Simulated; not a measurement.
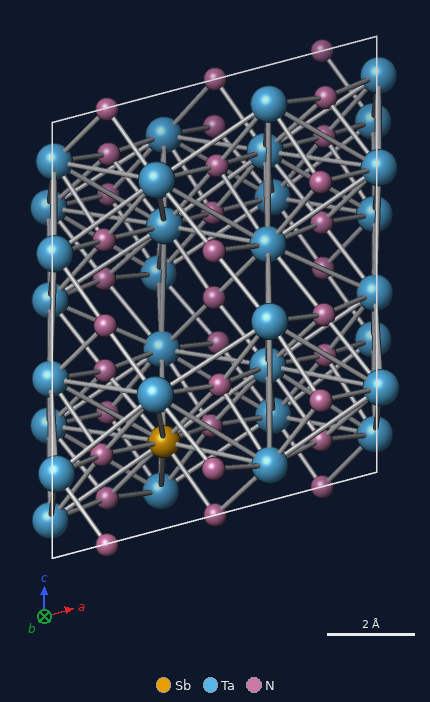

**Figure 1.** The structure as given in the input (ball-and-stick view of the cell of the calculation, along the b axis). An atom can appear more than once, as a periodic image.

**Ta$_{23}$SbN$_{30}$: single-point calculation (part 1 of 3)**

Ta$_{23}$SbN$_{30}$ (defect cell, 54 atoms in the cell), computed with DFT PBE, scalar-relativistic, plane waves, PAW, spin-polarised.

The structure derives from a Materials Project entry.

Input
```yaml
crystal:
  lattice:
    - [3.43627, -3.43627, -6.412429]
    - [-3.436271, 3.436271, -6.412429]
    - [6.872541, 6.872541, -4.274953]
  atoms:
    - { symbol: Sb, position: [0.3441155214, 0.5242791981, 0.1997055513], spin: 0.2 }
    - { symbol: Ta, position: [0.3462536189, 0.5238699567, 0.6949729572] }
    - { symbol: Ta, position: [0.6813480125, 0.8601164559, 0.1927623943] }
    - { symbol: Ta, position: [0.6793784439, 0.8583547132, 0.6941521189] }
    - { symbol: Ta, position: [0.0133538145, 0.1905888644, 0.1911346631] }
    - { symbol: Ta, position: [0.0076335296, 0.1925501876, 0.6972377738] }
    - { symbol: Ta, position: [0.6704204062, 0.2712295676, 0.0814449207] }
    - { symbol: Ta, position: [0.6644394428, 0.2803908381, 0.5891370638] }
    - { symbol: Ta, position: [0.9940741313, 0.6083334331, 0.0880624131] }
    - { symbol: Ta, position: [0.9930536801, 0.6089280562, 0.5930719754] }
    - { symbol: Ta, position: [0.3344541705, 0.9507997644, 0.0882741614] }
    - { symbol: Ta, position: [0.3273292185, 0.9444531992, 0.5886904969] }
    - { symbol: Ta, position: [0.6700395868, 0.0558686049, 0.410961766] }
    - { symbol: Ta, position: [0.6673478138, 0.0551791434, 0.9102400466] }
    - { symbol: Ta, position: [-0.0059081288, 0.3866395446, 0.4126646708] }
    - { symbol: Ta, position: [0.0060387582, 0.3968078362, 0.908943617] }
    - { symbol: Ta, position: [0.3371020003, 0.7319848805, 0.4134112348] }
    - { symbol: Ta, position: [0.343942059, 0.7162560152, 0.9029804024] }
    - { symbol: Ta, position: [0.9893818933, 0.8074868966, 0.3063974483] }
    - { symbol: Ta, position: [0.9890965729, 0.807841983, 0.8065328083] }
    - { symbol: Ta, position: [0.3174648617, 0.1291981571, 0.3122116261] }
    - { symbol: Ta, position: [0.3215519235, 0.1414801599, 0.8043313634] }
    - { symbol: Ta, position: [0.663847846, 0.4747465057, 0.3108551383] }
    - { symbol: Ta, position: [0.6559933353, 0.4717318883, 0.8041873053] }
    - { symbol: "N", position: [0.5018197082, 0.4990505362, 0.0003223292], spin: 0.2 }
    - { symbol: "N", position: [0.4985382071, 0.5026117319, 0.4995959631] }
    - { symbol: "N", position: [0.8319392795, 0.8334812161, -0.0004761228] }
    - { symbol: "N", position: [0.8346980287, 0.8319415014, 0.5007223675] }
    - { symbol: "N", position: [0.1686474762, 0.1700259625, -0.0027945928] }
    - { symbol: "N", position: [0.1630502422, 0.1689082478, 0.5016882776] }
    - { symbol: "N", position: [0.1684354483, 0.7634885742, 0.1050209804], spin: 0.2 }
    - { symbol: "N", position: [0.160246424, 0.7632784778, 0.6100774023] }
    - { symbol: "N", position: [0.4968022871, 0.1021699379, 0.1073870091] }
    - { symbol: "N", position: [0.4981513362, 0.0974391202, 0.6066610394] }
    - { symbol: "N", position: [0.8273428189, 0.4289412441, 0.1083144607] }
    - { symbol: "N", position: [0.8309247838, 0.4348615316, 0.6058043437] }
    - { symbol: "N", position: [0.5153605441, 0.2867603507, 0.2960527587], spin: 0.2 }
    - { symbol: "N", position: [0.5071429008, 0.2906245201, 0.8005451057] }
    - { symbol: "N", position: [0.8408281667, 0.6308671931, 0.3001268588] }
    - { symbol: "N", position: [0.8382048216, 0.6275611413, 0.8025526425] }
    - { symbol: "N", position: [0.169808464, 0.9587333964, 0.3012088563] }
    - { symbol: "N", position: [0.1729928433, 0.9602013106, 0.800550385] }
    - { symbol: "N", position: [0.8274810562, 0.041282895, 0.1982915977] }
    - { symbol: "N", position: [0.8264445584, 0.0392304519, 0.6996954221] }
    - { symbol: "N", position: [0.1516946844, 0.3716525141, 0.207688457], spin: 0.2 }
    - { symbol: "N", position: [0.1595453204, 0.3737666533, 0.6990911258] }
    - { symbol: "N", position: [0.4889455778, 0.7127986415, 0.2077532322], spin: 0.2 }
    - { symbol: "N", position: [0.4933851241, 0.7110846257, 0.6954946622] }
    - { symbol: "N", position: [0.1621551878, 0.5734797703, 0.3983762696], spin: 0.2 }
    - { symbol: "N", position: [0.1732985537, 0.5681221049, 0.8932372315] }
    - { symbol: "N", position: [0.5111501658, 0.9002573328, 0.3937486038] }
    - { symbol: "N", position: [0.4993472834, 0.9008161537, 0.8923116573] }
    - { symbol: "N", position: [0.8366285289, 0.2276158668, 0.3936287969] }
    - { symbol: "N", position: [0.8420623901, 0.2327012748, 0.891032229] }
magnetization:
  spin_polarized: true
basis:
  ecutwfc: 420
  fft_grid_basis: typed
kpoints:
  mp_grid: { grid: [2, 2, 1] }
hamiltonian:
  xc: pbe
  pseudopotentials: { kind: paw }
scf:
  occupations: { method: gaussian, width: 0.05 }
output:
  forces: true
  stress: false
  eigenvalues: true
  bader: true
  write_density: true
  volumetric_format: npy
  populations: true
```

Hardware: 8 threads of Arm Neoverse V1, 24 GiB of memory available, shared host.

Command:
```bash
dft run input.yaml --threads 8 --pin off --max-ram 16384MiB --backend cpu --events-out ev --progress --plain --runs-dir out
```

Output
```
Engine: dft, aarch64-unknown-linux-gnu
Pseudopotentials: kind: paw
Pseudopotential: Sb, paw, valence charge 15, recommended cutoff 420 eV (normal), Sb.paw
Pseudopotential: Ta, paw, valence charge 13, recommended cutoff 420 eV (normal), Ta.paw
Pseudopotential: N, paw, valence charge 5, recommended cutoff 420 eV (normal), N.paw
Functional definition: PBE
  parameter kappa = 0.804
  parameter beta = 0.06672455060314922
  exchange = pbe_x(kappa = kappa, mu = beta*pi^2/3)
  correlation = pbe_c(beta = beta)
Crystal: 54 atoms, lattice volume = 605.741 Å³
Basis set: ecut = 420 eV, 11849 PW (Γ), exchange–correlation on 108×108×144 points (8 copies of the dense FFT grid, shifted against one another)
Bands: 287, of which v1, the nominal top of the filled ones, is band 232 counted from 1 (231 counted from 0)
Symmetry: 1 space group operations
Space group: P1 (ITA 1), of the structure as read, at distance tolerance 8.5e-5 Å
Magnetic group: BNS 1.1 (UNI 1), of the structure as read, at distance tolerance 8.5e-5 Å
k-points: 4
Non-local potential: Sb, projectors of the file, l = 0: 2, l = 1: 2, l = 2: 2, l = 3: 2
Non-local potential: Ta, projectors of the file, l = 0: 3, l = 1: 2, l = 2: 2, l = 3: 1
Non-local potential: N, projectors of the file, l = 0: 2, l = 1: 2, l = 2: 1
PAW form: soft (Blöchl's): semilocal exchange-correlation on the pseudo side does not see the compensation charge
PAW one-centre angular grid: Sb, 590 points (default); XC on 64 Gauss nodes
PAW one-centre angular grid: Ta, 590 points (default); XC on 64 Gauss nodes
PAW one-centre angular grid: N, 110 points (default); XC on 64 Gauss nodes
Initial density: superposition of atomic densities (chi_scale 0.1, normalization cell, long waves kept (reshape's long-wave potential 0.41 eV rms))
Starting moments: Σ|m| = 1.4 μB on 7 of 54 sites
Initial wavefunctions: pseudopotential atomic-orbital guess
Functional: x = pbe(κ = 0.804, μ = 0.2195149727645171), c = pbe(β = 0.06672455060314922)
SCF iter   1: F=—  HF=-246500.311864 eV  |F-HF|=—  |Δ(HF+E_count)|=         —  Δρ=4.22e-2 (↑4.22e-2 ↓4.01e-2)  dr2=1.39e2  dr2_m=1.06e-1  M=0.037 μB ∫|m|=0.222 μB  β_m=0.30  ethr=3.10e-3  ⟨swp⟩=6.0  Hψ=8505  notcnv=0  defer=160
Mixer restart at iter 1: flushing history
preconditioner: auto → Kerker (q_TF=auto, 2.610 Å⁻¹)  [metal: Δε(μ)=0.041 eV  Ē_g=10.498 eV  σ=0.050 eV  W_gap=0.44  n_scr=190 (ndim 8)  ℏωp=25.2 eV  f_vac=0.000  D(μ)=9.07/eV (n_scr^D=42)]
spin=Collinear: Kerker preconditioning applied to the charge; magnetization (m = ρ↑ − ρ↓) channel mixes plain (no charge-response kernel on spin).
SCF iter   2: F=—  HF=-246494.216081 eV  |F-HF|=—  |Δ(HF+E_count)|=    6.10e0  Δρ=2.65e-2 (↑2.65e-2 ↓2.56e-2)  dr2=6.87e1  dr2_m=5.79e-2  M=0.002 μB ∫|m|=0.177 μB  β_m=0.53  ethr=3.10e-3  ⟨swp⟩=2.0  Hψ=3514  notcnv=0  defer=396
preconditioner: auto → Resta (q_TF=auto, 2.610 Å⁻¹)  ε∞=6.9  [insulator: Δε(μ)=0.164 eV  Ē_g=10.366 eV  σ=0.050 eV  W_gap=0.98  n_scr=190 (ndim 8)  ℏωp=25.2 eV  f_vac=0.000  D(μ)=0.70/eV (n_scr^D=0)  ε∞_Penn≈6.9]
spin=Collinear: Resta preconditioning applied to the charge; magnetization (m = ρ↑ − ρ↓) channel mixes plain (no charge-response kernel on spin).
SCF iter   3: F=—  HF=-246496.896552 eV  |F-HF|=—  |Δ(HF+E_count)|=    2.68e0  Δρ=1.06e-2 (↑1.01e-2 ↓1.06e-2)  dr2=4.78e0  dr2_m=3.34e-3  M=0.000 μB ∫|m|=0.056 μB  β_m=0.60  ethr=3.10e-3  ⟨swp⟩=3.2  Hψ=3529  notcnv=0  defer=396
SCF iter   4: F=—  HF=-246497.981896 eV  |F-HF|=—  |Δ(HF+E_count)|=    1.09e0  Δρ=5.23e-3 (↑5.09e-3 ↓5.23e-3)  dr2=1.35e0  dr2_m=8.46e-4  M=0.000 μB ∫|m|=0.034 μB  β_m=0.67  ethr=1.03e-3  ⟨swp⟩=2.8  Hψ=3544  notcnv=0  defer=394
SCF iter   5: F=—  HF=-246498.113832 eV  |F-HF|=—  |Δ(HF+E_count)|=   1.32e-1  Δρ=2.12e-3 (↑2.12e-3 ↓2.06e-3)  dr2=1.33e-1  dr2_m=2.31e-5  M=-0.000 μB ∫|m|=0.011 μB  β_m=0.76  ethr=2.91e-4  ⟨swp⟩=2.0  Hψ=3292  notcnv=0  defer=394
SCF iter   6: F=—  HF=-246498.151258 eV  |F-HF|=—  |Δ(HF+E_count)|=   3.74e-2  Δρ=8.41e-4 (↑8.41e-4 ↓8.39e-4)  dr2=4.78e-2  dr2_m=1.20e-6  M=-0.000 μB ∫|m|=0.004 μB  β_m=0.80  ethr=2.86e-5  ⟨swp⟩=2.0  Hψ=3214  notcnv=0  defer=394
SCF iter   7: F=—  HF=-246498.159791 eV  |F-HF|=—  |Δ(HF+E_count)|=   8.53e-3  Δρ=4.22e-4 (↑4.22e-4 ↓4.20e-4)  dr2=1.33e-2  dr2_m=5.17e-7  M=-0.000 μB ∫|m|=0.001 μB  β_m=0.81  ethr=1.03e-5  ⟨swp⟩=2.0  Hψ=3022  notcnv=0  defer=394
SCF iter   8: F=—  HF=-246498.161685 eV  |F-HF|=—  |Δ(HF+E_count)|=   1.89e-3  Δρ=2.05e-4 (↑2.04e-4 ↓2.05e-4)  dr2=2.42e-3  dr2_m=2.34e-7  M=-0.000 μB ∫|m|=0.001 μB  β_m=0.87  ethr=2.86e-6  ⟨swp⟩=2.0  Hψ=3022  notcnv=0  defer=394
SCF iter   9: F=—  HF=-246498.162718 eV  |F-HF|=—  |Δ(HF+E_count)|=   1.03e-3  Δρ=1.00e-4 (↑1.00e-4 ↓9.96e-5)  dr2=6.09e-4  dr2_m=2.58e-8  M=0.000 μB ∫|m|=0.000 μB  β_m=0.79  ethr=5.21e-7  ⟨swp⟩=2.0  Hψ=3416  notcnv=0  defer=394
SCF iter  10: F=—  HF=-246498.162809 eV  |F-HF|=—  |Δ(HF+E_count)|=   9.12e-5  Δρ=4.95e-5 (↑4.95e-5 ↓4.88e-5)  dr2=9.42e-5  dr2_m=5.93e-9  M=0.000 μB ∫|m|=0.000 μB  β_m=0.70  ethr=1.31e-7  ⟨swp⟩=2.0  Hψ=3416  notcnv=0  defer=394
SCF iter  11: F=—  HF=-246498.162833 eV  |F-HF|=—  |Δ(HF+E_count)|=   2.36e-5  Δρ=1.74e-5 (↑1.74e-5 ↓1.73e-5)  dr2=9.32e-6  dr2_m=2.11e-9  M=0.000 μB ∫|m|=0.000 μB  β_m=0.84  ethr=2.03e-8  ⟨swp⟩=2.0  Hψ=3358  notcnv=0  defer=394
SCF iter  12: F=—  HF=-246498.162843 eV  |F-HF|=—  |Δ(HF+E_count)|=   9.85e-6  Δρ=9.56e-6 (↑9.44e-6 ↓9.56e-6)  dr2=2.64e-6  dr2_m=2.68e-10  M=0.000 μB ∫|m|=0.000 μB  β_m=0.79  ethr=2.01e-9  ⟨swp⟩=2.4  Hψ=3379  notcnv=0  defer=394
SCF iter  13: F=—  HF=-246498.162844 eV  |F-HF|=—  |Δ(HF+E_count)|=   1.08e-6  Δρ=2.56e-6 (↑2.54e-6 ↓2.56e-6)  dr2=3.34e-7  dr2_m=2.54e-11  M=0.000 μB ∫|m|=0.000 μB  β_m=0.79  ethr=5.69e-10  ⟨swp⟩=2.0  Hψ=3400  notcnv=0  defer=394
SCF iter  14: F=—  HF=-246498.162844 eV  |F-HF|=—  |Δ(HF+E_count)|=   1.53e-7  Δρ=1.35e-6 (↑1.35e-6 ↓1.35e-6)  dr2=1.39e-7  dr2_m=1.81e-12  M=0.000 μB ∫|m|=0.000 μB  β_m=0.73  ethr=7.20e-11  ⟨swp⟩=2.0  Hψ=3416  notcnv=0  defer=394
SCF iter  15: F=-246498.162844 eV  HF=-246498.162844 eV  |F-HF|=2.12e-9  |Δ(HF+E_count)|=   3.43e-9  Δρ=5.69e-7 (↑5.69e-7 ↓5.62e-7)  dr2=1.21e-8  dr2_m=4.95e-13  M=0.000 μB ∫|m|=0.000 μB  ethr=2.16e-11  ⟨swp⟩=15.6  Hψ=10802  notcnv=0
SCF 1 converged in 15 iterations: F = -246498.162844 eV  dr2 = 1.21e-8
  greatest PAW one-centre occupation: 0.999 electrons in one spin orbital (limit 2), on the Ta atom at site 13 (counted from 0), in its partial waves of l = 0
```

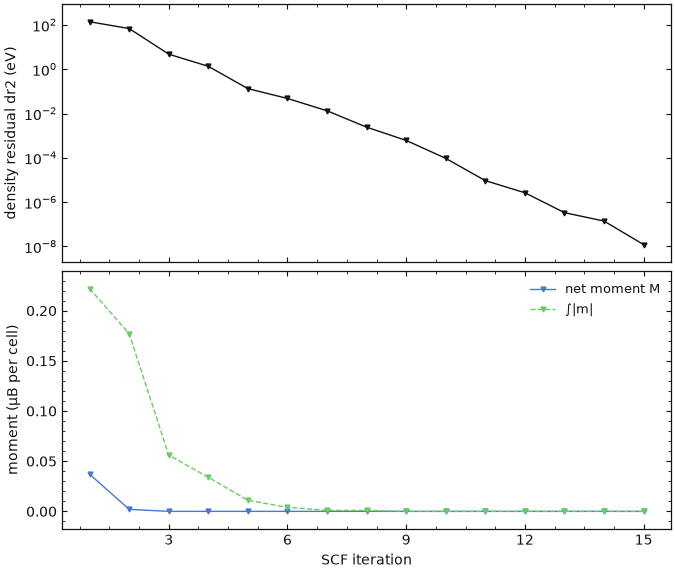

**Figure 2.** Convergence of the self-consistent field: density residual dr2 and magnetic moment against the SCF iteration. The residual falls at every step. The net moment stays at 0.0 μB per cell, and ∫|m| falls to zero.

```
WARN: the starting moments were not kept: the SCF closed with an absolute magnetisation of 2.5e-6 μB, where they sum to 1.4 μB in size (7 sites). That is at most 0.1 of that sum. Measured as dr2_m measures the in/out step, that magnetisation stands 9.2e-14 eV from none, at or under the dr2_threshold of 1.0e-7 eV: it is no larger than a step whose dr2_m would equal this threshold. The system may hold no moment; this SCF shows only that its start led to no more than that. To try another start: raise the starting moments (crystal.atoms[].spin, magnetization.per_species, magnetization.initial_magnetization, or on a non-collinear deck that types none of these the spinor_matrix: blocks that start its atoms; where the total moment is fixed, keep their sum and leave initial_magnetization as it is; typed ones take the place of any that the run laid by itself, positive ones on a crystal's lanthanoids without a Hubbard term where scf.initial_density.shell_occupations: [] is typed) or, if the notice of its spin-set hold's release reads "site moments contracting" or "site moments show no strong build", lengthen the hold (scf.mixing.spin_hold: { on: { confirm: 4 } }). Each may lead to a state that holds a moment. A second SCF, from the converged charge density, with the starting moments and any scf.initial_density.shell_occupations laid on it anew, would have followed, and was not run: the deck does not ask for one (magnetization.retry_lost_moments is false, the default). To let it run, set magnetization.retry_lost_moments: true and run the deck again, where that key's refused combinations let it; where memory then withholds it, that run's warning says so.
SCF converged after 15 iterations
Magnetization: 0.0000 μB (232.0000 up, 232.0000 down)
Absolute magnetization: 0.0000 μB (∫|ρ↑−ρ↓|, with the PAW one-centre terms)
Spin contamination: 0.0000 ħ² per cell (⟨S²⟩ above its minimum at these occupations)
Per-site moments (μB) at R_I (Å): [(1.499740893387533e-8, 0.8794648221086845), (-1.2944815957414979e-8, 0.857082246282717), (-1.7435968080829844e-8, 0.8524001963720406), (-1.4127392385921704e-8, 0.8568014900658582), (-1.968296820660642e-8, 0.8538046940776425), (-4.776474462681461e-10, 0.8622638415291423), (3.7556200196776063e-8, 0.8587515692426029), (-2.900799648270923e-8, 0.8568999120588227), (3.3235055945921755e-8, 0.8537116268575858), (1.972867503774778e-8, 0.8494671995188254), (-9.374458666130866e-9, 0.8540532806491188), (-4.354881220691335e-8, 0.8537777817526007), (-3.0754508748347165e-8, 0.8580670487514904), (-1.2796650475923098e-8, 0.8531095306984434), (3.019341459175488e-8, 0.8538355435759073), (-5.6535580172455064e-8, 0.8571485599126544), (3.713985544675727e-8, 0.8566780355059608), (3.2748753420148513e-8, 0.8472653421162984), (6.8231088623213045e-9, 0.8578631244649323), (-1.1600518124342299e-8, 0.8561538104304184), (3.308799051092381e-8, 0.8540716637191414), (1.1700526202930087e-9, 0.8546172945460639), (4.787475575100516e-8, 0.8505806599089835), (-3.786208757156131e-8, 0.8664893743620324), (5.828417881078011e-8, 0.8472653421162984), (-4.288498171819237e-8, 0.8505806599089835), (-7.795415366099698e-9, 0.8524001963720406), (-6.361418561197244e-9, 0.8494671995188254), (1.4783008090390504e-8, 0.8538046940776425), (-2.543251597567447e-8, 0.8537777817526007), (5.618691278402098e-8, 0.9048974982596124), (-1.4655950142264644e-8, 0.8835208700216994), (-4.61705262147348e-8, 0.8669889997338942), (4.660842117922062e-10, 0.8918372385881689), (-1.037175717591577e-8, 0.8839307491929492), (3.439006067964849e-9, 0.8686584979987011), (4.2312061867905505e-8, 0.8997954805668709), (-5.644939360767102e-9, 0.8816985508413424), (-3.072059603419042e-8, 0.8642603651918922), (7.85822287522127e-9, 0.885119225344427), (-1.7836068261046214e-8, 0.8632144857411499), (3.391788691644669e-9, 0.8814863291436247), (1.8934465815955165e-8, 0.8775074461110804), (5.041509502575315e-10, 0.880117892840433), (6.74565068523703e-8, 0.8807464889493448), (3.2197382175491927e-9, 0.8864146511046355), (6.113256767095411e-8, 0.8788954169602659), (-7.101759476719425e-9, 0.8825931957363868), (4.542972443759183e-8, 0.8817754307819694), (-2.5729601324318015e-8, 0.8624554718832521), (-5.608632589662581e-9, 0.8650304851068656), (-1.651890947857112e-8, 0.8834118186590952), (-7.140314511304823e-9, 0.8672274443373501), (-7.790490391371984e-10, 0.8720922087660912)]
Free energy (F): -246498.162844 eV
Harris-Foulkes:  -246498.162844 eV  (|F-HF|=2.12e-9)
Internal energy: -246498.162824 eV  (E = F + TS)
E sigma→0 (E₀):  -246498.162834 eV
Entropy (-TS):   -0.000020 eV (-0.000 meV/atom)
Fermi energy:    17.982030 eV
--- Per-component energies (eV) ---
  E_band       = -2065.770876
  E_kinetic    = 12606.826523
  E_local      = -20153.948172  (includes V_loc(G=0)·N_el)
  E_nonlocal   = 2065.741359
  E_hartree    = 7108.501032
  E_xc         = -6995.271056
  E_vxc        = -7121.161623  (∫ρ·V_xc dr)
  E_paw        = -201524.924367  (= ΣΔE_a)
  E_vpaw       = -3680.237686  (= ΣTr[D̂ρ^β])
  E_aug_tail   = 0.006572  (compensation charges beyond the density's cutoff)
  E_ewald      = -39605.094714
  E_smearing   = -0.000020  (= −TS)
  E_closure    = -0.000000  (closes the sum)
  Σ components = -246498.162844   (vs F -246498.162844, Δ=0.00e0)
```

Time and hardware: the run behind this (54 atoms in its input) needed 2.5 min of wall time on 8 threads of Arm Neoverse V1. The machine was shared with other jobs. The program was a development build.
